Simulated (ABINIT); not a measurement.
# Quasiparticle gap of Mg2Si (Fm-3m) in ABINIT, part 3 of 3

How does a plane-wave GW calculation on Mg2Si (Fm-3m) run from the first input to the gap?

ABINIT 10.8.3; PBE and many-body steps on it, plane waves. Known limits of the many-body steps: not at the basis limit; mesh may overstate the screening; coarse k mesh.

So far. Step 4 (Empty states on the mesh, 4×4×4 mesh, 254 bands): On this mesh the gap is 0.203 eV. Step 5 (Screening, 4×4×4 mesh, 246 bands, screening to 195.9 eV): Local fields lower ε∞ by 12 %.

### Step 6. Self-energy, 4×4×4 mesh, 246 bands, screening to 195.9 eV

The self-energy is evaluated for the states that the input lists, and the levels follow from it, in one-shot runs by the linearised quasiparticle equation.

This step: G0W0 on PBE, plane waves, norm-conserving pseudopotentials.

run.abi reads:

```
acell 3*1.0 Angstrom
rprim 
  -0.000000000000 3.175000000000 3.175000000000
  3.175000000000 -0.000000000000 3.175000000000
  3.175000000000 3.175000000000 -0.000000000000
ntypat 2
znucl 12 14
natom 3
typat 1 1 2
xred 
  0.250000000000 0.250000000000 0.250000000000
  0.750000000000 0.750000000000 0.750000000000
  0.000000000000 0.000000000000 0.000000000000
pp_dirpath "pseudos"
pseudos "Mg.upf, Si.upf"
ecut 38
ngkpt 4 4 4
nshiftk 1
shiftk 0 0 0
kptopt 1
chksymbreak 0
istwfk *1
occopt 1
irdwfk 1
optdriver 4
nband 246
gwcalctyp 0
ecutsigx 38
symsigma 1
nkptgw 2
kptgw 
  0.0000000000 0.0000000000 0.0000000000
  0.5000000000 0.5000000000 0.0000000000
bdgw 
  10 16
  11 14
ecuteps 7.2
irdscr 1
ppmodel 1
indata_prefix "in"
outdata_prefix "out"
tmpdata_prefix "tmp"
```

The run is started by

```console
OMP_NUM_THREADS=1 mpirun -n 4 abinit run.abi > log
```

Numbers of over 12 decimals in the logs are rounded to 6 here.

The log of the run:

```text
.Version 10.8.3 of ABINIT. v10.8.2 released Aug 2026.

 Symmetries : space group Fm -3 m (#225); Bravais cF (face-center cubic)
[... echo of the input left out ...]
== DATASET  1 ==================================================================
-   mpi_nproc: 4, omp_nthreads: 1 (-1 if OMP is not activated)

--- !DatasetInfo
iteration_state: {dtset: 1, }
dimensions: {natom: 3, nkpt: 8, mband: 246, nsppol: 1, nspinor: 1, nspden: 1, mpw: 4909, }
cutoff_energies: {ecut:  38.0, pawecutdg:  -1.0, }
electrons: {nelect:   2.40000000E+01, charge:   0.00000000E+00, occopt:   1.00000000E+00, tsmear:   1.00000000E-02, }

 SIGMA: Calculation of the GW corrections

 Based on a program developped by R.W. Godby, V. Olevano, G. Onida, and L. Reining.
 Incorporated in ABINIT by V. Olevano, G.-M. Rignanese, and M. Torrent.
.Using double precision arithmetic ; gwpc =  8

[... cell and pseudopotentials left out ...]
--------------------------------------------------------------------------------

 ==== K-mesh for the wavefunctions ====
 Number of points in the irreducible wedge :     8
[... list of points left out ...]
 Together with 48 symmetry operations and time-reversal symmetry
 yields    64 points in the full Brillouin Zone.

 ==== Q-mesh for screening function ====
 Number of points in the irreducible wedge :     8
[... list of points left out ...]
 Together with 48 symmetry operations and time-reversal symmetry
 yields    64 points in the full Brillouin Zone.

 vcoul_init : cutoff-mode = AUXILIARY_FUNCTION
 q-points for optical limit:   1
     1)      0.000010    0.000020    0.000030
 setmesh: FFT mesh size selected  =    48x   48x   48
          total number of points  =       110592

 Number of electrons calculated from density =   24.0000; Expected =   24.0000
 average of density, n =  0.055559
 r_s =    1.6257
 omega_plasma =   22.7370 [eV]

 === KS Band Gaps ===
  >>>> For spin  1
   Minimum direct gap =   1.8612 [eV], located at k-point      :   0.0000  0.0000  0.0000
   Fundamental gap    =   0.2028 [eV], Top of valence bands at :   0.0000  0.0000  0.0000
                                       Bottom of conduction at :   0.5000  0.5000  0.0000
 SIGMA fundamental parameters:
 PLASMON POLE MODEL  1
 number of plane-waves for SigmaX                 4909
 number of plane-waves for SigmaC and W            411
 number of plane-waves for wavefunctions          4909
 number of bands                                   246
 number of independent spin polarizations            1
 number of spinorial components                      1
 number of k-points in IBZ                           8
 number of q-points in IBZ                           8
 number of symmetry operations                      48
 number of k-points in BZ                           64
 number of q-points in BZ                           64
 number of frequencies for dSigma/dE                 9
 frequency step for dSigma/dE [eV]                0.25
 number of omega for Sigma on real axis              0
 max omega for Sigma on real axis  [eV]           0.00
 zcut for avoiding poles [eV]                     0.10

 EPSILON^-1 parameters (SCR file):
 dimension of the eps^-1 matrix on file            411
 dimension of the eps^-1 matrix used               411
 number of plane-waves for wavefunctions          4909
 number of bands                                   246
 number of q-points in IBZ                           8
 number of frequencies                               2
 number of real frequencies                          1
 number of imag frequencies                          1

 matrix elements of self-energy operator (all in [eV])

 Perturbative Calculation

--- !SelfEnergy_ee
iteration_state: {dtset: 1, }
kpoint     : [   0.000,    0.000,    0.000, ]
spin       : 1
KS_gap     :    1.861
QP_gap     :    2.344
Delta_QP_KS:    0.483
data: !SigmaeeData |
     Band     E0 <VxcDFT>   SigX SigC(E0)      Z dSigC/dE  Sig(E)    E-E0       E
       10   4.112 -10.076 -11.371   0.473   0.754  -0.326 -10.696  -0.620   3.493
       11   4.112 -10.076 -11.371   0.473   0.754  -0.326 -10.696  -0.620   3.493
       12   4.112 -10.076 -11.371   0.473   0.754  -0.326 -10.696  -0.620   3.493
       13   5.974  -9.239  -5.128  -4.290   0.765  -0.307  -9.376  -0.137   5.837
       14   6.676  -9.526  -5.406  -4.008   0.763  -0.310  -9.440   0.085   6.761
       15   6.676  -9.526  -5.406  -4.008   0.763  -0.310  -9.440   0.085   6.761
       16   6.676  -9.526  -5.406  -4.008   0.763  -0.310  -9.440   0.085   6.761

--- !SelfEnergy_ee
iteration_state: {dtset: 1, }
kpoint     : [   0.500,    0.500,    0.000, ]
spin       : 1
KS_gap     :    2.150
QP_gap     :    2.580
Delta_QP_KS:    0.429
data: !SigmaeeData |
     Band     E0 <VxcDFT>   SigX SigC(E0)      Z dSigC/dE  Sig(E)    E-E0       E
       11   2.165  -9.784 -11.911   1.319   0.744  -0.345 -10.385  -0.601   1.564
       12   2.165  -9.784 -11.911   1.319   0.744  -0.345 -10.385  -0.601   1.564
       13   4.315  -7.735  -4.391  -3.566   0.777  -0.287  -7.907  -0.172   4.144
       14   4.520  -9.451  -5.929  -3.535   0.770  -0.299  -9.461  -0.009   4.510

== END DATASET(S) ==============================================================
================================================================================

 -outvars: echo values of variables after computation  --------
           etotal      0.0000000000E+00
            nband         246
             nkpt           8
          spgroup         225
 [... the other variables as echoed above ...]

 Calculation completed.
```

Elapsed: 58 s, on 4 MPI ranks of Arm Neoverse V1, shared host; peak memory 2.4 GiB.

Numbers from this step:

```
G0W0 gap on the points computed              : 0.6510 eV
starting gap on the mesh                     : 0.2028 eV
k of the valence top                         : 0, 0, 0
k of the conduction bottom                   : 0.5, 0.5, 0
Z at the valence top                         : 0.754
Z at the conduction bottom                   : 0.777
least direct G0W0 gap on the computed points : 2.344 eV
```

The gap on the mesh goes from 0.20 eV to 0.65 eV, a correction of +0.45 eV.

Limits: finite bands, cutoff and mesh; coarse k mesh. v1 is the top filled band, c1 the lowest empty one. Levels before and after the correction, in eV, zero at the valence-band top of each column:

|  | conduction bottom | valence top |
| --- | --- | --- |
| Kohn-Sham | 0.20 | 0.00 |
| G0W0 | 0.65 | 0.00 |

|  | level | energy (eV) |
| --- | --- | --- |
| Kohn-Sham | Γ v3-v1 | 0.000 |
| Kohn-Sham | Γ c1 | 1.861 |
| Kohn-Sham | Γ c2-c4 | 2.564 |
| Kohn-Sham | (0.5 0.5 0) v2-v1 | -1.947 |
| Kohn-Sham | (0.5 0.5 0) c1 | 0.203 |
| Kohn-Sham | (0.5 0.5 0) c2 | 0.407 |
| G0W0 | Γ v3-v1 | 0.000 |
| G0W0 | Γ c1 | 2.344 |
| G0W0 | Γ c2-c4 | 3.268 |
| G0W0 | (0.5 0.5 0) v2-v1 | -1.929 |
| G0W0 | (0.5 0.5 0) c1 | 0.651 |
| G0W0 | (0.5 0.5 0) c2 | 1.017 |

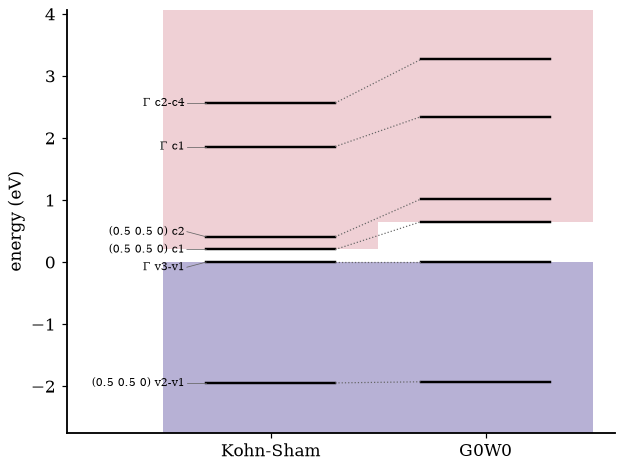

Levels before and after the correction. Shaded: valence and conduction bands.

### Step 7. Where the time went

Times are wall times on 4 MPI ranks of Arm Neoverse V1, shared host, good to a factor of about two.

| step | time | share | memory (GiB) |
| --- | --- | --- | --- |
| ground state | 12 s | 3 % | 0.34 |
| bands along the symmetry lines | 17 s | 4 % | 0.33 |
| empty states on the mesh | 2.5 min | 38 % | 5.3 |
| screening | 2.6 min | 40 % | 2.2 |
| self-energy | 58 s | 15 % | 2.4 |

### Step 8. What came out

- PBE gap: 0.20 eV, indirect
- G0W0 gap on the mesh: 0.65 eV
- GW settings: 4×4×4 mesh, 246 bands, screening to 195.9 eV, Godby-Needs plasmon pole
- known limits: not at the basis limit; mesh may overstate the screening; coarse k mesh

**Reading.** G0W0 moves the gap on the mesh from 0.20 eV to 0.65 eV (+0.45 eV), with Z of 0.75 and 0.78 at the edges. Local fields lower the RPA ε∞ on this mesh from 31.60 to 27.73. Only 2 of the mesh's irreducible points were corrected, so a valley elsewhere could overtake. Bands and cutoff are finite, so the gap is not at the basis limit. The miss can reach some tenths of an eV and take either sign; the mesh is an error of its own. In the G0W0 run levels were corrected at 2 k points alone, so a gap called «on the mesh» is the least over those, and an edge elsewhere would be missed. The 4×4×4 mesh is coarse for this cell, which bears on the long-range parts of exchange and screening. The RPA ε∞ on this mesh reaches over 25; with a narrow direct gap a coarse mesh can overstate it, and the correction is then too small.

[Paths, hosts, dates, memory and timing lines, banners, echoed tables and standing remarks are left out of the program output.]

[Logs are printed without paths, hosts, clocks, repeated set-up lines and the standing remarks that a program may print on its own settings, such as how far it seeks lower states.]

[Runs of the session that timed out or met a known fault of the program may be left out.]

[Hosts, paths, dates, database ids (printed as entryN), source tags and the programs' standing remarks are cut or masked in the printed files.]

[G0W0 gaps are taken among the corrected bands and points alone; a level outside them can change the order at an edge.]

[Where the unnamed code stands beside ABINIT at settings called matched, ABINIT's density can come from a denser mesh and the files from another edition; pairs whose starting gaps differed by over 0.03 eV were left out, so agreement reads better than it is.]
